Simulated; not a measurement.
# C3H4BrF: one molecule under many settings

Aim: run C3H4BrF under a spread of inputs, and see what each costs and gives.

The runs use an electronic-structure code, Gaussian basis; the settings change from run to run.

## 1. The geometry

The geometry comes from an earlier relaxation with PBE0-D4 in a triple-zeta def2 set; it is a stationary point, not always the lowest conformer.

SMILES `C=C(Br)CF`, 9 atoms, charge 0, spin multiplicity 1.

Atoms are counted from 1 here; the program's logs count them from 0.

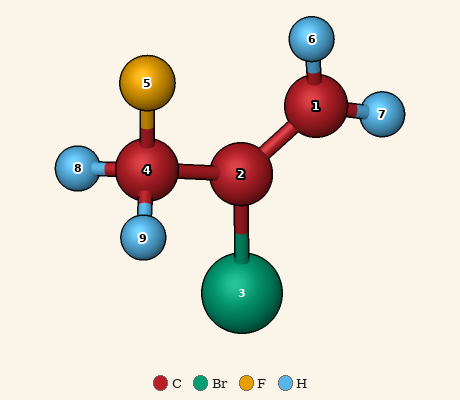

The structure; carbon red, bromine teal, fluorine amber, hydrogen blue; atoms are numbered from 1 in the order of the file.

## 2. B97M-V/def2-TZVPP

Options: charge -1, multiplicity 2, finite nuclei.

The input, in.yaml:

```yaml
crystal:
  periodic: [false, false, false]
  atoms:
    - {symbol: C, position_ang: [0.550986, 0.811213, -1.013447]}
    - {symbol: C, position_ang: [0.474811, -0.124799, -0.087579]}
    - {symbol: Br, position_ang: [1.942826, -1.237193, 0.342747]}
    - {symbol: C, position_ang: [-0.722173, -0.453241, 0.740308]}
    - {symbol: F, position_ang: [-1.778779, 0.362874, 0.416174]}
    - {symbol: H, position_ang: [-0.321413, 1.419702, -1.219021]}
    - {symbol: H, position_ang: [1.457313, 0.991143, -1.574785]}
    - {symbol: H, position_ang: [-1.021492, -1.493622, 0.575264]}
    - {symbol: H, position_ang: [-0.493578, -0.322376, 1.803240]}
basis:
  gaussian: {orbitals: def2-TZVPP, nuclear_model: gaussian}
total_charge: -1
magnetization: {spin_polarized: true, initial_magnetization: 1}
hamiltonian: {xc: {name: B97M-V}}
output: {forces: true}
```

Command:

```console
$ dft run in.yaml --threads 4 --pin off --events-out ev --progress --plain --max-ram 10444MiB
```

What it wrote:

```text
Functional definition: B97M-V
  name "B97M-V"
  cite "Mardirossian & Head-Gordon, J. Chem. Phys. 142, 074111 (2015) doi:10.1063/1.4907719"
  cite "Becke, J. Chem. Phys. 107, 8554 (1997) doi:10.1063/1.475007"
  cite "Vydrov & Van Voorhis, J. Chem. Phys. 133, 244103 (2010) doi:10.1063/1.3521275"
  # Of w^i u^j: cxij and so on, Table III.
  parameter cx00 = 1.000
  parameter cx01 = 1.308
  parameter cx02 = 1.901
  parameter cx10 = 0.416
  parameter cx11 = 3.070
  parameter css00 = 1.000
  parameter css02 = -1.855
  parameter css10 = -5.668
  parameter css32 = -20.497
  parameter css42 = -20.364
  parameter cos00 = 1.000
  parameter cos01 = 1.573
  parameter cos03 = -6.298
  parameter cos10 = 2.535
  parameter cos32 = -6.427
  parameter b = 6.0
  parameter c = 0.01
  gx(w, u) = cx00 + cx01*u + cx02*u^2 + (cx10 + cx11*u)*w
  gss(w, u) = css00 + css02*u^2 + css10*w + (css32*w^3 + css42*w^4)*u^2
  gos(w, u) = cos00 + cos01*u + cos03*u^3 + cos10*w + cos32*w^3*u^2
  exchange = spin_sum(e_x_unif_s*gx(b97_w, b97_u_x))
  correlation = spin_sum(e_c_pw_mod_same_spin*gss(b97_w, b97_u_same))
      + integral(e_c_pw_mod_opposite_spin*gos(b97_w_opposite, b97_u_opposite)) + vv10(b, c)
1308 factors; their error is unknown
mean field evaluation 1: about -75916.8547 eV, gradient 4.2e1 eV
mean field evaluation 2: about -75889.6105 eV, gradient 7.7e1 eV
mean field evaluation 4: about -75925.4204 eV, gradient 7.5e0 eV
mean field evaluation 8: about -75925.6452 eV, gradient 3.1e-1 eV
mean field evaluation 16: about -75925.5992 eV, gradient 7.1e-3 eV
mean field evaluation 32: about -75925.6000 eV, gradient 2.1e-3 eV
mean field evaluation 64: about -75925.4007 eV, gradient 1.3e0 eV
mean field -75925.60004132 eV, -2790.2143372984 hartree, gradient 2.8e-7 eV, S^2 0.754543; 6 other end points of the search recorded, 0 dependent functions left out
the calculation of the forces begins
reference -75925.60009367 eV, -2790.2143392223 hartree; 34, 33 occupied and 194, 195 virtual orbitals, 1308 factors
Total energy: -75925.60009367 eV, -2790.2143392223 hartree
Atom 0 at     0.550986     0.811213    -1.013447 Å, force     0.503121     3.261105    -3.159543 eV/Å
Atom 1 at     0.474811    -0.124799    -0.087579 Å, force    -1.726887    -2.829997     2.851935 eV/Å
Atom 2 at     1.942826    -1.237193     0.342747 Å, force     0.554341    -0.181319     0.437332 eV/Å
Atom 3 at    -0.722173    -0.453241     0.740308 Å, force     2.121225     0.111842    -0.570208 eV/Å
Atom 4 at    -1.778779     0.362874     0.416174 Å, force    -0.576514     0.256189    -0.025229 eV/Å
Atom 5 at    -0.321413     1.419702    -1.219021 Å, force     0.325616     0.151616     0.136342 eV/Å
Atom 6 at     1.457313     0.991143    -1.574785 Å, force    -0.276486    -0.098703    -0.174819 eV/Å
Atom 7 at    -1.021492    -1.493622     0.575264 Å, force    -0.624679    -0.534651     0.135903 eV/Å
Atom 8 at    -0.493578    -0.322376     1.803240 Å, force    -0.299737    -0.136082     0.368287 eV/Å
Dipole moment:     0.240071    -0.500966     0.430584 e Å
```

Run time: 2 min. Hardware: 4 threads of Arm Neoverse V1, shared host; peak memory 0.88 GiB.

Largest force 4.568 eV/Å, ⟨S²⟩ 0.755.

## 3. PBE/def2-SVPD

in.yaml, as its differences from that of step 2:

```diff
@@ -13,6 +13,4 @@
 basis:
-  gaussian: {orbitals: def2-TZVPP, nuclear_model: gaussian}
-total_charge: -1
-magnetization: {spin_polarized: true, initial_magnetization: 1}
-hamiltonian: {xc: {name: B97M-V}}
+  gaussian: {orbitals: def2-SVPD}
+hamiltonian: {xc: {name: PBE}}
 output: {forces: true}
```

Launched as before.

What it wrote:

```text
Functional definition: PBE
  name "PBE"
  cite "Perdew, Burke & Ernzerhof, Phys. Rev. Lett. 77, 3865 (1996) doi:10.1103/PhysRevLett.77.3865"
  parent pbe
  parameter kappa = 0.804
  parameter beta = 0.06672455060314922
  exchange = pbe_x(kappa = kappa, mu = beta*pi^2/3)
  correlation = pbe_c(beta = beta)
1387 factors; their error is unknown
mean field evaluation 1: about -75899.6811 eV, gradient 6.1e1 eV
mean field evaluation 2: about -75878.5891 eV, gradient 1.0e2 eV
mean field evaluation 4: about -75908.8657 eV, gradient 8.0e0 eV
mean field evaluation 8: about -75909.0090 eV, gradient 2.9e-1 eV
mean field evaluation 16: about -75908.9321 eV, gradient 4.6e-4 eV
mean field -75908.93207293 eV, -2789.6018007579 hartree, gradient 2.2e-5 eV, S^2 0.000000; 0 other end points of the search recorded, 0 dependent functions left out
the calculation of the forces begins
reference -75908.93212646 eV, -2789.6018027253 hartree; 33, 33 occupied and 123, 123 virtual orbitals, 1387 factors
Total energy: -75908.93212646 eV, -2789.6018027253 hartree
Atom 0 at     0.550986     0.811213    -1.013447 Å, force     0.072014     0.503618    -0.511535 eV/Å
Atom 1 at     0.474811    -0.124799    -0.087579 Å, force    -0.050045    -0.546366     0.542737 eV/Å
Atom 2 at     1.942826    -1.237193     0.342747 Å, force     0.406614    -0.300787     0.112142 eV/Å
Atom 3 at    -0.722173    -0.453241     0.740308 Å, force     0.204098    -0.010478    -0.077652 eV/Å
Atom 4 at    -1.778779     0.362874     0.416174 Å, force    -0.590903     0.417517    -0.144435 eV/Å
Atom 5 at    -0.321413     1.419702    -1.219021 Å, force    -0.426006     0.309888    -0.112539 eV/Å
Atom 6 at     1.457313     0.991143    -1.574785 Å, force     0.437240     0.112714    -0.295406 eV/Å
Atom 7 at    -1.021492    -1.493622     0.575264 Å, force    -0.152294    -0.521922    -0.049147 eV/Å
Atom 8 at    -0.493578    -0.322376     1.803240 Å, force     0.099283     0.035815     0.535835 eV/Å
Dipole moment:     0.042362    -0.027098     0.007541 e Å
```

It took 1.9 s on 4 threads of Arm Neoverse V1, shared host.

Largest force 0.772 eV/Å, dipole 0.24 D.

## 4. B3LYP/cc-pVTZ-DK

Options: the search for lower states set to light.

in.yaml, as its differences from that of step 3:

```diff
@@ -13,4 +13,4 @@
 basis:
-  gaussian: {orbitals: def2-SVPD}
-hamiltonian: {xc: {name: PBE}}
-output: {forces: true}
+  gaussian: {orbitals: cc-pVTZ-DK}
+hamiltonian: {xc: {name: B3LYP}}
+scf: {lower_state_search: light}
```

Launched as before.

What it wrote:

```text
Functional definition: B3LYP
  name "B3LYP"
  cite "Stephens, Devlin, Chabalowski & Frisch, J. Phys. Chem. 98, 11623 (1994) doi:10.1021/j100096a001"
  cite "Becke, Phys. Rev. A 38, 3098 (1988) doi:10.1103/PhysRevA.38.3098"
  cite "Lee, Yang & Parr, Phys. Rev. B 37, 785 (1988) doi:10.1103/PhysRevB.37.785"
  cite "Vosko, Wilk & Nusair, Can. J. Phys. 58, 1200 (1980) doi:10.1139/p80-159"
  parameter a0 = 0.2
  parameter ax = 0.72
  parameter ac = 0.81
  exchange = (1 - a0 - ax)*slater_x + ax*b88_x + a0*exact_x
  correlation = (1 - ac)*vwn_rpa_c + ac*lyp_c
1285 factors; their error is unknown
mean field evaluation 1: about -76811.5149 eV, gradient 5.9e1 eV
mean field evaluation 2: about -76803.9373 eV, gradient 7.8e1 eV
mean field evaluation 4: about -76819.4911 eV, gradient 4.1e0 eV
mean field evaluation 8: about -76819.7501 eV, gradient 3.6e-1 eV
mean field evaluation 16: about -76819.7503 eV, gradient 2.8e-5 eV
mean field -76819.75028164 eV, -2823.0737525532 hartree, gradient 2.8e-5 eV, S^2 0.000000; 0 other end points of the search recorded, 0 dependent functions left out
reference -76819.75051339 eV, -2823.0737610701 hartree; 33, 33 occupied and 186, 186 virtual orbitals, 1285 factors
Total energy: -76819.75051339 eV, -2823.0737610701 hartree
Relativity: scalar
```

It took 2.6 s on 4 threads of Arm Neoverse V1, shared host; peak memory 0.44 GiB.

## 5. RPBE/def2-mTZVPP

Set apart from the defaults: unrestricted orbitals, high accuracy.

in.yaml, as its differences from that of step 4:

```diff
@@ -13,4 +13,6 @@
 basis:
-  gaussian: {orbitals: cc-pVTZ-DK}
-hamiltonian: {xc: {name: B3LYP}}
-scf: {lower_state_search: light}
+  gaussian: {orbitals: def2-mTZVPP}
+magnetization: {spin_polarized: true, initial_magnetization: 0}
+hamiltonian: {xc: {name: RPBE}}
+accuracy: high
+output: {forces: true}
```

The command is unchanged.

What it wrote:

```text
Functional definition: RPBE
  name "RPBE"
  cite "Hammer, Hansen & Nørskov, Phys. Rev. B 59, 7413 (1999) doi:10.1103/PhysRevB.59.7413"
  cite "Perdew, Burke & Ernzerhof, Phys. Rev. Lett. 77, 3865 (1996) doi:10.1103/PhysRevLett.77.3865"
  parameter kappa = 0.804
  parameter beta = 0.06672455060314922
  exchange = rpbe_x(kappa = kappa, mu = beta*pi^2/3)
  correlation = pbe_c(beta = beta)
2847 factors; integrals over basis functions are off by at most 2.2e-8 eV
mean field evaluation 1: about -75924.3465 eV, gradient 5.0e1 eV
mean field evaluation 2: about -75898.3501 eV, gradient 8.3e1 eV
mean field evaluation 4: about -75936.2308 eV, gradient 5.2e0 eV
mean field evaluation 8: about -75936.3463 eV, gradient 1.9e-1 eV
mean field evaluation 16: about -75936.3464 eV, gradient 1.7e-5 eV
mean field -75936.34643472 eV, -2790.6092599717 hartree, gradient 7.0e-8 eV, S^2 0.000000; 0 other end points of the search recorded, 0 dependent functions left out
the calculation of the forces begins
reference -75936.34643773 eV, -2790.6092600823 hartree; 33, 33 occupied and 104, 104 virtual orbitals, 2847 factors
Total energy: -75936.34643773 eV, -2790.6092600823 hartree
Atom 0 at     0.550986     0.811213    -1.013447 Å, force     0.065348     0.522009    -0.526235 eV/Å
Atom 1 at     0.474811    -0.124799    -0.087579 Å, force    -0.121205    -0.188344     0.231736 eV/Å
Atom 2 at     1.942826    -1.237193     0.342747 Å, force     0.675763    -0.500222     0.186730 eV/Å
Atom 3 at    -0.722173    -0.453241     0.740308 Å, force     0.317323    -0.428246     0.272142 eV/Å
Atom 4 at    -1.778779     0.362874     0.416174 Å, force    -0.922325     0.632211    -0.206711 eV/Å
Atom 5 at    -0.321413     1.419702    -1.219021 Å, force    -0.204763     0.189297    -0.092586 eV/Å
Atom 6 at     1.457313     0.991143    -1.574785 Å, force     0.225868     0.089216    -0.182114 eV/Å
Atom 7 at    -1.021492    -1.493622     0.575264 Å, force    -0.095975    -0.330742    -0.022742 eV/Å
Atom 8 at    -0.493578    -0.322376     1.803240 Å, force     0.059965     0.014820     0.339780 eV/Å
Dipole moment:     0.023317    -0.023995     0.012770 e Å
```

It took 8.5 s on 4 threads of Arm Neoverse V1, shared host; peak memory 0.53 GiB.

Largest force 1.137 eV/Å, dipole 0.17 D, ⟨S²⟩ 0.000.

## 6. B3LYP/aug-pcseg-2

Set apart from the defaults: finite nuclei, the search for lower states set to full.

in.yaml, as its differences from that of step 5:

```diff
@@ -13,6 +13,5 @@
 basis:
-  gaussian: {orbitals: def2-mTZVPP}
-magnetization: {spin_polarized: true, initial_magnetization: 0}
-hamiltonian: {xc: {name: RPBE}}
-accuracy: high
+  gaussian: {orbitals: aug-pcseg-2, nuclear_model: gaussian}
+hamiltonian: {xc: {name: B3LYP}}
+scf: {lower_state_search: full}
 output: {forces: true}
```

Same command.

What it wrote:

```text
Functional definition: B3LYP
  name "B3LYP"
  cite "Stephens, Devlin, Chabalowski & Frisch, J. Phys. Chem. 98, 11623 (1994) doi:10.1021/j100096a001"
  cite "Becke, Phys. Rev. A 38, 3098 (1988) doi:10.1103/PhysRevA.38.3098"
  cite "Lee, Yang & Parr, Phys. Rev. B 37, 785 (1988) doi:10.1103/PhysRevB.37.785"
  cite "Vosko, Wilk & Nusair, Can. J. Phys. 58, 1200 (1980) doi:10.1139/p80-159"
  parameter a0 = 0.2
  parameter ax = 0.72
  parameter ac = 0.81
  exchange = (1 - a0 - ax)*slater_x + ax*b88_x + a0*exact_x
  correlation = (1 - ac)*vwn_rpa_c + ac*lyp_c
1492 factors; their error is unknown
mean field evaluation 1: about -75931.0406 eV, gradient 7.0e1 eV
mean field evaluation 2: about -75915.4879 eV, gradient 1.0e2 eV
mean field evaluation 4: about -75942.5148 eV, gradient 7.6e0 eV
mean field evaluation 8: about -75942.6403 eV, gradient 1.9e-1 eV
mean field evaluation 16: about -75942.9165 eV, gradient 2.1e-3 eV
mean field -75942.91651606 eV, -2790.8507060075 hartree, gradient 2.2e-5 eV, S^2 0.000000; 0 other end points of the search recorded, 0 dependent functions left out
the calculation of the forces begins
reference -75942.91681743 eV, -2790.8507170826 hartree; 33, 33 occupied and 302, 302 virtual orbitals, 1492 factors
Total energy: -75942.91681743 eV, -2790.8507170826 hartree
Atom 0 at     0.550986     0.811213    -1.013447 Å, force    -0.002313     0.119361    -0.112961 eV/Å
Atom 1 at     0.474811    -0.124799    -0.087579 Å, force    -0.167034     0.221058    -0.139224 eV/Å
Atom 2 at     1.942826    -1.237193     0.342747 Å, force     0.396868    -0.284543     0.100830 eV/Å
Atom 3 at    -0.722173    -0.453241     0.740308 Å, force     0.228406    -0.357619     0.243020 eV/Å
Atom 4 at    -1.778779     0.362874     0.416174 Å, force    -0.396447     0.260903    -0.078664 eV/Å
Atom 5 at    -0.321413     1.419702    -1.219021 Å, force     0.086951    -0.029096    -0.009599 eV/Å
Atom 6 at     1.457313     0.991143    -1.574785 Å, force    -0.082674     0.005252     0.030657 eV/Å
Atom 7 at    -1.021492    -1.493622     0.575264 Å, force    -0.011212     0.078404     0.031161 eV/Å
Atom 8 at    -0.493578    -0.322376     1.803240 Å, force    -0.052546    -0.013720    -0.065219 eV/Å
Dipole moment:     0.044193    -0.026517     0.006198 e Å
```

It took 11 s on 4 threads of Arm Neoverse V1, shared host; peak memory 1.3 GiB.

Largest force 0.499 eV/Å, dipole 0.25 D.

[end of part 1 of 2]
